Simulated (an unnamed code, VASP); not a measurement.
**Cross-check of BaS between VASP and the unnamed code**

Wanted: the spread between two codes on one cell, functional and k mesh.

Main program and level: unnamed code; plane waves, with VASP 6.6.1 beside it; band structure at PBE0.

## 1. Starting point

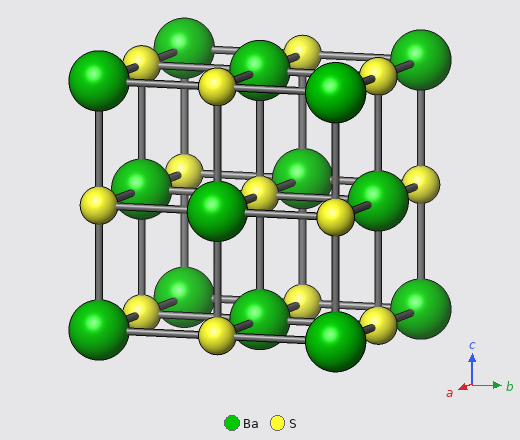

The cell as given, slightly off an axis (barium green, sulfur yellow). This picture shows the conventional cell, with its axes. Some periodic images of atoms are drawn too.

As a file:

```cif
data_structure
_symmetry_space_group_name_H-M 'Fm-3m'
_symmetry_Int_Tables_number 225
_cell_length_a 6.3875
_cell_length_b 6.3875
_cell_length_c 6.3875
_cell_angle_alpha 90.000
_cell_angle_beta 90.000
_cell_angle_gamma 90.000
_cell_volume 260.61
loop_
_atom_site_label
_atom_site_type_symbol
_atom_site_symmetry_multiplicity
_atom_site_Wyckoff_symbol
_atom_site_fract_x
_atom_site_fract_y
_atom_site_fract_z
_atom_site_occupancy
Ba1 Ba 4 a 0.00000 0.00000 0.00000 1
S1 S 4 b 0.50000 0.00000 0.00000 1
```

## 2. The unnamed code: band structure, PBE0

The unnamed code runs on its default PAW (the set named soft_2) files.

Levels along a path test the potential and the projectors away from the mesh points.

Input file input.yaml:

```yaml
crystal:
  lattice:
    - [0.0, 3.19375, 3.19375]
    - [3.19375, 0.0, 3.19375]
    - [3.19375, 3.19375, 0.0]
  atoms:
    - { symbol: Ba, position: [0.0, 0.0, 0.0] }
    - { symbol: S, position: [0.5, 0.5, 0.5] }
hamiltonian:
  xc: pbe0
  pseudopotentials: { kind: paw }
kpoints:
  mp_grid: { grid: [4, 4, 4] }
  band_path:
    path:
      - [0.0, 0.0, 0.0]
      - [0.5, 0.0, 0.5]
      - [0.5, 0.22222, 0.72222]
      - [0.40278, 0.34722, 0.75]
      - [0.125, 0.125, 0.25]
      - [0.27778, 0.27778, 0.27778]
      - [0.55556, 0.38889, 0.55556]
      - [0.58333, 0.25, 0.66667]
      - [0.5, 0.30556, 0.69444]
      - [0.48611, 0.48611, 0.52778]
      - [0.625, 0.25, 0.625]
      - [0.5, 0.0, 0.5]
    npoints: 1
scf:
  occupations: { method: gaussian, width: 0.03 }
  n_extra_bands: 7
output:
  forces: true
  stress: true
  eigenvalues: true
```

Command:

```console
$ dft run input.yaml --threads 4 --pin off --max-ram 9216MiB --backend cpu --events-out ev --progress --plain --runs-dir out
```

Numbers of over 12 decimals in the logs are rounded to 6 here.

What it wrote:

```text
Warning: output.stress: scf.convergence.dr2_threshold = 1e-7 eV (the SCF's general default) is looser than the 2e-10 eV advised for a printed stress (1e-10 eV for each atom of the cell: 2). What an SCF threshold leaves in a stress goes as its square root, and in the free energy as the threshold itself, and one threshold admits the most on a small cell: [figures from the program's tests cut] Set scf.convergence.dr2_threshold to 2e-10 eV or tighter. The threshold is an SCF's pass mark: one that does not reach it within its budget of iterations ends unconverged, or closes short of it on a stop that the run arms, and scf.convergence.dr2_threshold's page says what that costs each kind of run
Warning: output.stress: scf.exx.energy_threshold = 1e-6 eV is looser than the 2e-8 eV advised for a stress under a hybrid functional (1e-8 eV for each atom of the cell: 2). Every SCF of the exchange loop can meet its threshold on dr2 while the loop round them stops early: no threshold on dr2 bounds what that leaves in the stress. Set scf.exx.energy_threshold to 2e-8 eV or tighter. The threshold is the loop's pass mark: a loop that does not reach it within its budget of cycles ends unconverged, and scf.exx.energy_threshold's page has the law
scf.n_extra_bands = 7 over 8 filled bands (N_el = 16.0): the run solves 15 bands
Engine: dft, aarch64-unknown-linux-gnu
Pseudopotentials: kind: paw
Pseudopotential: Ba, paw, valence charge 10, recommended cutoff 420 eV (normal), Ba.paw
Pseudopotential: S, paw, valence charge 6, recommended cutoff 420 eV (normal), S.paw
Functional definition: PBE0
  parameter a = 0.25
  parameter kappa = 0.804
  parameter beta = 0.066725
  exchange = (1 - a)*pbe_x(kappa = kappa, mu = beta*pi^2/3) + a*exact_x
  correlation = pbe_c(beta = beta)
Crystal: 2 atoms, lattice volume = 65.153 Å³
Basis set: ecut = 420 eV, 1243 PW (Γ), exchange–correlation on 64×64×64 points (8 copies of the dense FFT grid, shifted against one another)
Bands: 15, of which v1, the nominal top of the filled ones, is band 8 counted from 1 (7 counted from 0)
Symmetry: 48 space group operations
Space group: Fm-3m (ITA 225), of the structure as read, at distance tolerance 4.0e-5 Å
k-points: 8 of 64
Non-local potential: Ba, projectors of the file, l = 0: 3, l = 1: 2, l = 2: 2, l = 3: 2
Non-local potential: S, projectors of the file, l = 0: 2, l = 1: 2, l = 2: 2
PAW form: soft (Blöchl's): semilocal exchange-correlation on the pseudo side does not see the compensation charge
PAW frozen core: Ba, regenerated for the run's functional, and the local potential with it (the file was generated under x = pbe(κ = 0.804, μ = 0.219515), c = pbe(β = 0.066725))
PAW frozen core: S, regenerated for the run's functional, and the local potential with it (the file was generated under x = pbe(κ = 0.804, μ = 0.219515), c = pbe(β = 0.066725))
PAW one-centre angular grid: Ba, 194 points (default); XC on 64 Gauss nodes
PAW one-centre angular grid: S, 110 points (default); XC on 64 Gauss nodes
Initial density: superposition of atomic densities (neutral atoms: chi_scale 0, normalization atom), corrected by the library's trained network
Initial wavefunctions: pseudopotential atomic-orbital guess
Functional: x = pbe(κ = 0.804, μ = 0.219515), c = pbe(β = 0.066725), warm-up for x = 0.75 pbe(κ = 0.804, μ = 0.219515) + 0.25 exact, c = pbe(β = 0.066725)
SCF iter   1: F=—  HF=-6855.855269 eV  |F-HF|=—  |Δ(HF+E_count)|=         —  Δρ=1.12e-3  dr2=1.63e-3  ethr=1.77e-3  ⟨swp⟩=14.4  Hψ=798  notcnv=0
preconditioner: auto → none  [insulator: Δε(μ)=2.168 eV  Ē_g=13.041 eV  σ=0.030 eV  W_gap=1.00  n_scr=14 (ndim 8)  ℏωp=17.2 eV  f_vac=0.000  D(μ)=0.00/eV (n_scr^D=0)]
SCF iter   2: F=-6855.855170 eV  HF=-6855.855288 eV  |F-HF|=1.19e-4  |Δ(HF+E_count)|=   1.90e-5  Δρ=4.25e-4  dr2=1.72e-4  ethr=1.02e-5  ⟨swp⟩=5.9  Hψ=409  notcnv=0  defer=7
SCF 1 stopped early in 2 iterations: F = -6855.855170 eV  dr2 = 1.72e-4
  greatest PAW one-centre occupation: 0.955 electrons in one spin orbital (limit 2), on the Ba atom at site 0 (counted from 0), in its partial waves of l = 0
Initial density: handed on by an earlier stage of this run
Initial wavefunctions: those handed on with the density
Functional: x = 0.75 pbe(κ = 0.804, μ = 0.219515) + 0.25 exact, c = pbe(β = 0.066725)
Frozen-core exchange: fock
SCF iter   1: F=—  HF=-6860.627689 eV  |F-HF|=—  |Δ(HF+E_count)|=         —  Δρ=2.97e-3  dr2=1.19e-2  ethr=1.08e-5  ⟨swp⟩=9.4  Hψ=674  notcnv=0
preconditioner: auto → none  [insulator: Δε(μ)=3.858 eV  Ē_g=15.572 eV  σ=0.030 eV  W_gap=1.00  n_scr=14 (ndim 8)  ℏωp=17.2 eV  f_vac=0.000  D(μ)=0.00/eV (n_scr^D=0)]
SCF iter   2: F=—  HF=-6860.623342 eV  |F-HF|=—  |Δ(HF+E_count)|=   4.35e-3  Δρ=1.28e-3  dr2=1.39e-3  ethr=1.08e-5  ⟨swp⟩=4.1  Hψ=406  notcnv=0
SCF iter   3: F=—  HF=-6860.627414 eV  |F-HF|=—  |Δ(HF+E_count)|=   4.07e-3  Δρ=7.38e-4  dr2=4.26e-4  ethr=5.30e-6  ⟨swp⟩=5.1  Hψ=336  notcnv=0  defer=4
SCF iter   4: F=—  HF=-6860.627299 eV  |F-HF|=—  |Δ(HF+E_count)|=   1.15e-4  Δρ=2.75e-4  dr2=6.72e-5  ethr=2.48e-6  ⟨swp⟩=3.0  Hψ=206  notcnv=0  defer=2
SCF iter   5: F=—  HF=-6860.627407 eV  |F-HF|=—  |Δ(HF+E_count)|=   1.09e-4  Δρ=8.69e-5  dr2=1.47e-5  ethr=2.67e-7  ⟨swp⟩=4.4  Hψ=256  notcnv=0  defer=3
iter 6 solved again at ethr=9.89e-10 eV; its pass at ethr=6.66e-8 eV (dr2=1.58e-7 eV) is discarded
SCF iter   6: F=-6860.627405 eV  HF=-6860.627405 eV  |F-HF|=1.47e-7  |Δ(HF+E_count)|=   2.59e-6  Δρ=1.89e-5  dr2=5.00e-7  ethr=9.89e-10  ⟨swp⟩=5.0  Hψ=658  notcnv=0
eigensolver tolerance schedule calibrated: the retry pair's looser diagonalisation under-reported the residual by θ = 0.32 (0.17/decade); ethr = c·dr2/N_el runs at the constant in force after the calibration composes with the one it found (an armed cap, an earlier calibration), c = 3.3e-2
SCF 2 stopped early in 6 iterations: F = -6860.627405 eV  dr2 = 5.00e-7
hybrid outer 1: dexx = +5.029e-3 eV, tail = 6.71e-6 eV
Frozen-core exchange: fock
SCF iter   1: F=—  HF=-6860.627413 eV  |F-HF|=—  |Δ(HF+E_count)|=         —  Δρ=1.50e-5  dr2=5.80e-8  ethr=2.10e-7  ⟨swp⟩=7.0  Hψ=370  notcnv=0
preconditioner: auto → none  [insulator: Δε(μ)=3.808 eV  Ē_g=15.562 eV  σ=0.030 eV  W_gap=1.00  n_scr=14 (ndim 8)  ℏωp=17.2 eV  f_vac=0.000  D(μ)=0.00/eV (n_scr^D=0)]
SCF iter   2: F=—  HF=-6860.627413 eV  |F-HF|=—  |Δ(HF+E_count)|=   1.29e-7  Δρ=9.36e-6  dr2=2.93e-8  ethr=1.03e-10  ⟨swp⟩=5.4  Hψ=393  notcnv=0  defer=2
SCF iter   3: F=-6860.627413 eV  HF=-6860.627413 eV  |F-HF|=3.38e-9  |Δ(HF+E_count)|=   3.00e-9  Δρ=4.19e-6  dr2=4.33e-9  ethr=5.72e-11  ⟨swp⟩=3.6  Hψ=262  notcnv=0  defer=1
SCF 3 converged in 3 iterations: F = -6860.627413 eV  dr2 = 4.33e-9
  Residual-converged pass: ⟨swp⟩=3.4  Hψ=242  notcnv=0  max |occ|·‖R‖ = 2.4e-6 eV (tolerance 2.4e-6 eV)  dr2=4.21e-9  dr2_onsite=5.90e-11  max |Δocc| = 0.0e0
hybrid outer 2: dexx = +1.104e-7 eV, tail = 1.43e-8 eV, Δε = 7.43e-4 eV (about 3.92e-5 eV left of the loop's levels)
NSCF: frozen V_eff on 12 k-points
hybrid SCF converged: 2 outer / 9 inner (+2 warm-up), last move |dexx| = 1.10e-7 eV, tail = 1.43e-8 eV
Stability not checked: this state was not tested for a lower state beside it, because the functional holds exact exchange (a hybrid, or Hartree-Fock), whose exchange loop this test does not read (fock_operator; see scf.lower_state_search)
Free energy (F): -6860.627413 eV
Frozen-core exchange: fock
Harris-Foulkes:  -6860.627413 eV  (|F-HF|=3.38e-9)
Internal energy: -6860.627413 eV  (E = F + TS)
E sigma→0 (E₀):  -6860.627413 eV
Fermi energy:    6.680919 eV
--- Per-component energies (eV) ---
  E_band       = -77.910899
  E_kinetic    = 276.285869
  E_local      = -401.043332  (includes V_loc(G=0)·N_el)
  E_nonlocal   = 84.645608
  E_hartree    = 127.314637
  E_xc         = -205.726060
  E_vxc        = -174.314448  (∫ρ·V_xc dr)
  E_exx        = -36.942183  (= α·E_x^exact, valence–valence)
  E_paw        = -5854.684265  (= ΣΔE_a)
  E_vpaw       = -44.229065  (= ΣTr[D̂ρ^β])
  E_aug_tail   = -0.000000  (compensation charges beyond the density's cutoff)
  E_ewald      = -850.237565
  E_core_change = -0.240120  (= ΣΔE_core)
  E_smearing   = -0.000000  (= −TS)
  E_closure    = -0.000001  (closes the sum)
  Σ components = -6860.627413   (vs F -6860.627413, Δ=-9.09e-13)
--- Forces (eV/Å), atoms counted from 1 ---
  atom   1  Ba    -0.00000000     0.00000000     0.00000000
  atom   2  S      0.00000000    -0.00000000    -0.00000000
  max |Σ_I F_I| component: 5.42e-30 eV/Å
--- Stress (GPa, compression-positive) ---
        0.433828      -0.000000       0.000000
        0.000000       0.433828      -0.000000
        0.000000      -0.000000       0.433828
  P = ⅓ Tr σ = 0.4338 GPa (4.338 kbar)
--- Band table (eV; the first three rows and the last of 8) ---
  k-point 0: bands = [... 4 lower, -6.6507, 4.7766, 4.7766, 4.7766, 10.1193, 10.5096, 10.5096, 10.5096, ... 3 higher]
  k-point 1: bands = [... 4 lower, -5.5996, 3.5898, 4.1470, 4.1470, 10.6387, 11.4226, 11.4226, 11.9979, ... 3 higher]
  k-point 2: bands = [... 4 lower, -5.0740, 2.7237, 3.6559, 3.6559, 12.0415, 12.3046, 13.1741, 13.1741, ... 3 higher]
  k-point 7: bands = [... 4 lower, -5.7769, 3.6010, 4.2833, 4.2833, 10.8413, 10.8413, 13.0943, 13.6273, ... 3 higher]
```

Run time: 34 s. Hardware: 4 threads of Arm Neoverse N1, shared host; peak memory 0.76 GiB; 2 min of CPU time.

The column dr2 measures how far the density is from self-consistency, as an energy; F and HF (Harris–Foulkes) agree once it is small.

## 3. VASP: band structure, PBE0

The same cell, functional, mesh and smearing now go to VASP, with its own data sets and cutoff.

Lines of VASP's logs that name or quote its potential files are left out.

Input file INCAR:

```
SYSTEM = BaS
PREC = Accurate
ENCUT = 350
EDIFF = 1E-06
NELM = 100
ISMEAR = 0
SIGMA = 0.03
LREAL = .FALSE.
ALGO = Normal
LHFCALC = .TRUE.
AEXX = 0.25
GGA = PE
LASPH = .TRUE.
NBANDS = 14
PRECFOCK = Fast
HFRCUT = -1
LORBIT = 11
LWAVE = .FALSE.
LCHARG = .FALSE.
KPAR = 4
```

Input file POSCAR:

```
BaS
1.0
    0.0000000000      3.1937500000      3.1937500000
    3.1937500000      0.0000000000      3.1937500000
    3.1937500000      3.1937500000      0.0000000000
Ba S
1 1
Direct
    0.0000000000      0.0000000000      0.0000000000
    0.5000000000      0.5000000000      0.5000000000
```

Input file KPOINTS:

```
Automatic mesh
0
Gamma
4 4 4
0 0 0
```

Input file KPOINTS_OPT:

```
Line mode
10
Line-mode
Reciprocal
  0.00000000   0.00000000   0.00000000 GAMMA
  0.50000000   0.00000000   0.50000000 X

  0.50000000   0.00000000   0.50000000 X
  0.50000000   0.25000000   0.75000000 W

  0.50000000   0.25000000   0.75000000 W
  0.37500000   0.37500000   0.75000000 K

  0.37500000   0.37500000   0.75000000 K
  0.00000000   0.00000000   0.00000000 GAMMA

  0.00000000   0.00000000   0.00000000 GAMMA
  0.50000000   0.50000000   0.50000000 L

  0.50000000   0.50000000   0.50000000 L
  0.62500000   0.25000000   0.62500000 U

  0.62500000   0.25000000   0.62500000 U
  0.50000000   0.25000000   0.75000000 W

  0.50000000   0.25000000   0.75000000 W
  0.50000000   0.50000000   0.50000000 L

  0.50000000   0.50000000   0.50000000 L
  0.37500000   0.37500000   0.75000000 K

  0.62500000   0.25000000   0.62500000 U
  0.50000000   0.00000000   0.50000000 X
```

Potentials, in the order of the species: Ba_sv and S (PBE family, release 64).

Command:

```console
$ mpirun -np 4 vasp_std
```

What it wrote:

```text
[banner, memory and clock lines left out]
running    4 mpi-ranks, on    1 nodes
 distrk:  each k-point on    1 cores,    4 groups
 distr:  one band on    1 cores,    1 groups

 POSCAR found type information on POSCAR BaS
 POSCAR found :  2 types and       2 ions
 LDA part: xc-table for (Slater+PW92), standard interpolation
 found WAVECAR, reading the header
 POSCAR, INCAR and KPOINTS ok, starting setup
 FFT: planning ... GRIDC
 FFT: planning ... GRID_SOFT
 FFT: planning ... GRID
 HFRCUT set to (new)   9.984846
 reading WAVECAR
 the WAVECAR file was read successfully
 initial charge from wavefunction
 entering main loop
       N       E                     dE             d eps       ncg     rms          rms(c)
DAV:   1    -0.121018129093E+02   -0.12102E+02   -0.45715E-01   236   0.576E+00    0.231E+00
DAV:   2    -0.121077785402E+02   -0.59656E-02   -0.23833E-02   272   0.109E+00    0.166E+00
DAV:   3    -0.121034547735E+02    0.43238E-02   -0.58569E-03   248   0.499E-01    0.104E+00
DAV:   4    -0.121032654472E+02    0.18933E-03   -0.22011E-03   266   0.270E-01    0.720E-01
DAV:   5    -0.121032184750E+02    0.46972E-04   -0.20884E-04   288   0.860E-02    0.441E-01
DAV:   6    -0.121031525846E+02    0.65890E-04   -0.40029E-05   248   0.435E-02    0.235E-01
DAV:   7    -0.121031361635E+02    0.16421E-04   -0.22550E-05   254   0.319E-02    0.116E-01
DAV:   8    -0.121031328429E+02    0.33206E-05   -0.51659E-06   254   0.176E-02    0.561E-02
DAV:   9    -0.121031320481E+02    0.79486E-06   -0.14750E-06   190   0.107E-02
   1 F= -.12103132E+02 E0= -.12103132E+02  d E =-.779496E-23
 Start KPOINTS_OPT (optional k-point list driver)
k-point batch [1-8\100]
       N       E                     dE             ncg
DAV:   1    -0.420083121781E+03   -0.16635E+04      224
DAV:   2    -0.109898209011E+04   -0.67890E+03      278
DAV:   3    -0.116257484019E+04   -0.63593E+02      276
DAV:   4    -0.116378619387E+04   -0.12114E+01      312
DAV:   5    -0.116380281186E+04   -0.16618E-01      296
DAV:   6    -0.116380296106E+04   -0.14921E-03      316
DAV:   7    -0.116380296254E+04   -0.14740E-05      224
DAV:   8    -0.116380296259E+04   -0.56727E-07      178
[...]
k-point batch [97-100\100]
       N       E                     dE             ncg
DAV:   1     0.144032773971E+04   -0.20547E+04      112
DAV:   2     0.113562367964E+04   -0.30470E+03      144
DAV:   3     0.110660157209E+04   -0.29022E+02      142
DAV:   4     0.110596158621E+04   -0.63999E+00      160
DAV:   5     0.110594442667E+04   -0.17160E-01      160
DAV:   6     0.110594393582E+04   -0.49086E-03      154
DAV:   7     0.110594392056E+04   -0.15261E-04      142
DAV:   8     0.110594392007E+04   -0.49288E-06      112
```

(Part 1 of 2 ends here.)

[Lines on the potential files, build, host, timing and source positions are cut from VASP's logs without a mark.]

[Logs are printed without paths, hosts, clocks, repeated set-up lines and the standing remarks that a program may print on its own settings, such as how far it seeks lower states.]

[Hosts, paths, dates, database ids (printed as entryN), source tags and the programs' standing remarks are cut or masked in the printed files.]
